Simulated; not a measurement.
# CH6B2: a few dozen steps of dynamics

What does CH6B2 do in its first 30 fs with a Nosé-Hoover thermostat, with the temperature set to 300 K?

Program: an electronic-structure code, Gaussian basis. Level of theory: PBE/6-31G* with D4 dispersion. These are calculated values, not measurements.

1 further run of the same task is left out (it didn't finish).

### 1 Structure used throughout

The geometry comes from an earlier relaxation with PBE0-D4 in a triple-zeta def2 set; it is a stationary point, not always the lowest conformer.

SMILES `BCB`, 9 atoms, charge 0, spin multiplicity 1.

Atoms are counted from 1 here; the program's logs count them from 0.

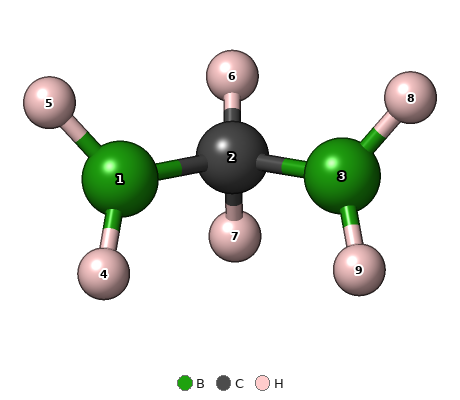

The structure; boron green, carbon dark grey, hydrogen pink; atoms are numbered from 1 in the order of the file.

### 2 Dynamics

in.yaml

```yaml
crystal:
  periodic: [false, false, false]
  atoms:
    - {symbol: B, position_ang: [-0.460925, 0.613151, -1.033307]}
    - {symbol: C, position_ang: [0.627840, -0.011744, -0.123423]}
    - {symbol: B, position_ang: [-0.041435, -0.532687, 1.174864]}
    - {symbol: H, position_ang: [-1.361928, -0.065615, -1.434204]}
    - {symbol: H, position_ang: [-0.430355, 1.770806, -1.335891]}
    - {symbol: H, position_ang: [1.510709, 0.606244, 0.030521]}
    - {symbol: H, position_ang: [0.871653, -0.950834, -0.654106]}
    - {symbol: H, position_ang: [0.258467, -0.096402, 2.248322]}
    - {symbol: H, position_ang: [-0.885523, -1.379218, 1.110123]}
basis:
  gaussian: {orbitals: "6-31G*"}
hamiltonian: {xc: {name: PBE}, dispersion: d4}
md: {timestep: 1 fs, n_steps: 30, ensemble: nvt_nose_hoover, temperature: 300, initial_velocities: maxwell_boltzmann, seed: 954}
```

Started as:

```bash
$ dft run in.yaml --threads 2 --pin off --events-out ev --progress --plain --max-ram 4352MiB
```

The program printed, shortened:

```text
Functional definition: PBE
  name "PBE"
  cite "Perdew, Burke & Ernzerhof, Phys. Rev. Lett. 77, 3865 (1996) doi:10.1103/PhysRevLett.77.3865"
  parent pbe
[...]
721 factors; their error is unknown
[...]
mean field -2481.77830860 eV, -91.2036706315 hartree, gradient 6.9e-5 eV, S^2 0.000000; 0 other end points of the search recorded, 0 dependent functions left out
[...]
reference -2481.77833380 eV, -91.2036715575 hartree; 11, 11 occupied and 46, 46 virtual orbitals, 721 factors
md step     0: t =     0.00 fs  T =   300.0 K  F+E_penalty+E_count = -2481.89177265 eV  E_kin = 0.271446 eV  conserved = -2481.62032665 eV  (25 SCF iters)
[...]
md step     7: t =     7.00 fs  T =   111.5 K  F+E_penalty+E_count = -2481.71816583 eV  E_kin = 0.100888 eV  conserved = -2481.61746539 eV  (28 SCF iters, 3 dispersion substeps)
[...]
md step    14: t =    14.00 fs  T =   186.0 K  F+E_penalty+E_count = -2481.78305890 eV  E_kin = 0.168304 eV  conserved = -2481.61585423 eV  (29 SCF iters, 3 dispersion substeps)
[...]
md step    21: t =    21.00 fs  T =   115.9 K  F+E_penalty+E_count = -2481.71682966 eV  E_kin = 0.104848 eV  conserved = -2481.61500551 eV  (29 SCF iters, 3 dispersion substeps)
[...]
md step    28: t =    28.00 fs  T =   137.6 K  F+E_penalty+E_count = -2481.73477283 eV  E_kin = 0.124499 eV  conserved = -2481.61516156 eV  (29 SCF iters, 3 dispersion substeps)
[...]
md step    29: t =    29.00 fs  T =   167.1 K  F+E_penalty+E_count = -2481.76219844 eV  E_kin = 0.151187 eV  conserved = -2481.61628053 eV  (28 SCF iters, 3 dispersion substeps)
[...]
md step    30: t =    30.00 fs  T =   202.2 K  F+E_penalty+E_count = -2481.79478659 eV  E_kin = 0.182997 eV  conserved = -2481.61753723 eV  (25 SCF iters, 3 dispersion substeps)
Total energy: -2481.79481199 eV, -91.2042771196 hartree
Atom 0 at    -0.450621     0.644837    -1.034352 Å, force    -0.575647    -0.925108     0.124987 eV/Å
Atom 1 at     0.622190    -0.022181    -0.143802 Å, force    -0.067964    -0.886850     0.548114 eV/Å
Atom 2 at    -0.046576    -0.551601     1.194081 Å, force    -0.255182    -0.375945    -0.840470 eV/Å
Atom 3 at    -1.433450    -0.024929    -1.266148 Å, force    -0.034689     0.176307    -0.196852 eV/Å
Atom 4 at    -0.370830     1.744033    -1.451793 Å, force     0.094254     0.621957    -0.202570 eV/Å
Atom 5 at     1.494228     0.573810     0.023075 Å, force     0.839692     0.871077     0.275952 eV/Å
Atom 6 at     0.966528    -0.925143    -0.699717 Å, force    -0.401949    -0.106375    -0.087610 eV/Å
Atom 7 at     0.048600     0.075605     2.194272 Å, force     0.113494     0.262505     0.480379 eV/Å
Atom 8 at    -0.730099    -1.571000     1.213027 Å, force     0.287991     0.362433    -0.101930 eV/Å
Dipole moment:     0.185748    -0.035938    -0.051420 e Å
```

Run time: 22 s. Hardware: 2 threads of Arm Neoverse V1, shared host.

### 3 The trajectory

Every 2 steps, with energies from the start:

| time (fs) | T (K) | potential (meV) | conserved (meV) | B1–H5 (Å) |
| --- | --- | --- | --- | --- |
| 0.0 | 300 | 0.0 | 0.00 | 1.197 |
| 2.0 | 208 | 88.1 | 4.69 | 1.161 |
| 4.0 | 143 | 147.3 | 5.15 | 1.171 |
| 6.0 | 148 | 139.1 | 1.67 | 1.218 |
| 8.0 | 63 | 220.8 | 5.83 | 1.255 |
| 10.0 | 87 | 198.6 | 5.42 | 1.254 |
| 12.0 | 201 | 91.0 | 1.15 | 1.215 |
| 14.0 | 186 | 108.7 | 4.47 | 1.170 |
| 16.0 | 198 | 98.2 | 4.70 | 1.162 |
| 18.0 | 239 | 58.1 | 0.84 | 1.201 |
| 20.0 | 148 | 145.3 | 5.20 | 1.248 |
| 22.0 | 109 | 181.1 | 4.73 | 1.263 |
| 24.0 | 131 | 160.1 | 3.61 | 1.234 |
| 26.0 | 137 | 155.4 | 3.44 | 1.182 |
| 28.0 | 138 | 157.0 | 5.17 | 1.153 |
| 30.0 | 202 | 97.0 | 2.79 | 1.178 |

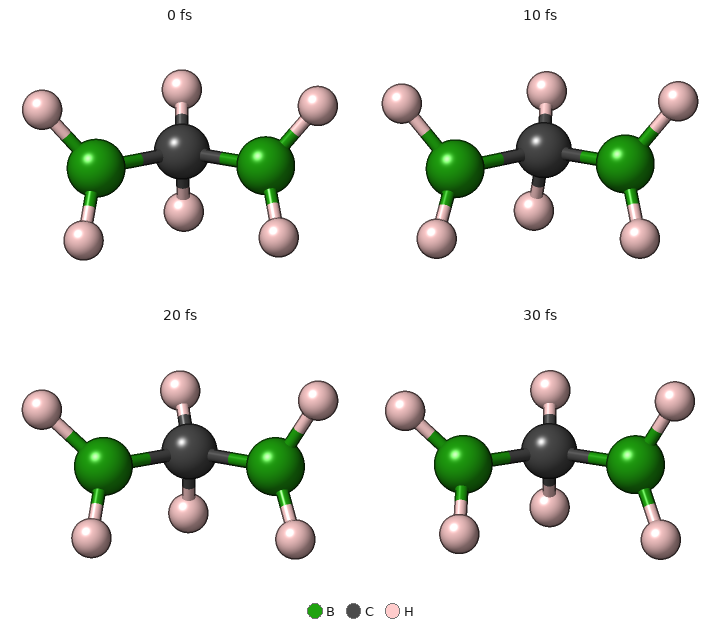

Four frames; sticks are those of the first frame.

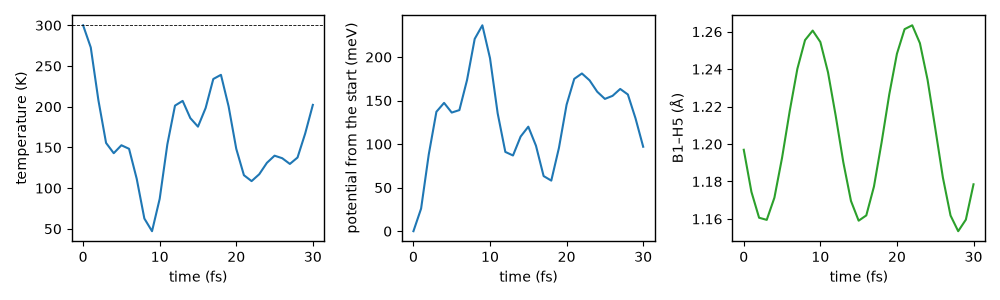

Temperature (the set value dashed), potential energy and the bond that swings most.

Positions (Å) and forces (eV/Å) at 30.0 fs:

```xyz
9

B    -0.451    0.645   -1.034   -0.576   -0.925    0.125
C     0.622   -0.022   -0.144   -0.068   -0.887    0.548
B    -0.047   -0.552    1.194   -0.255   -0.376   -0.840
H    -1.433   -0.025   -1.266   -0.035    0.176   -0.197
H    -0.371    1.744   -1.452    0.094    0.622   -0.203
H     1.494    0.574    0.023    0.840    0.871    0.276
H     0.967   -0.925   -0.700   -0.402   -0.106   -0.088
H     0.049    0.076    2.194    0.113    0.263    0.480
H    -0.730   -1.571    1.213    0.288    0.362   -0.102
```

### 4 Outcome

```
                              quantity                          value
                                length             30 steps of 1.0 fs
     temperature, first and last frame                     300, 202 K
              temperature, second half  mean 161 K, from 109 to 239 K
                swing of the potential                        236 meV
largest change of the conserved energy                       7.34 meV
                        range of B1–H5               1.153 to 1.263 Å
```

What this shows: From 300 K at the start the temperature swings between 47 and 300 K: with 9 atoms it has no steady value yet; starting near a minimum, about half of the kinetic energy flows into the potential. The conserved energy moves by 7.34 meV, 3.1 % of the potential's swing. B1–H5 swings most, by 0.11 Å; no bond breaks. A run of 30 fs gives no averages.
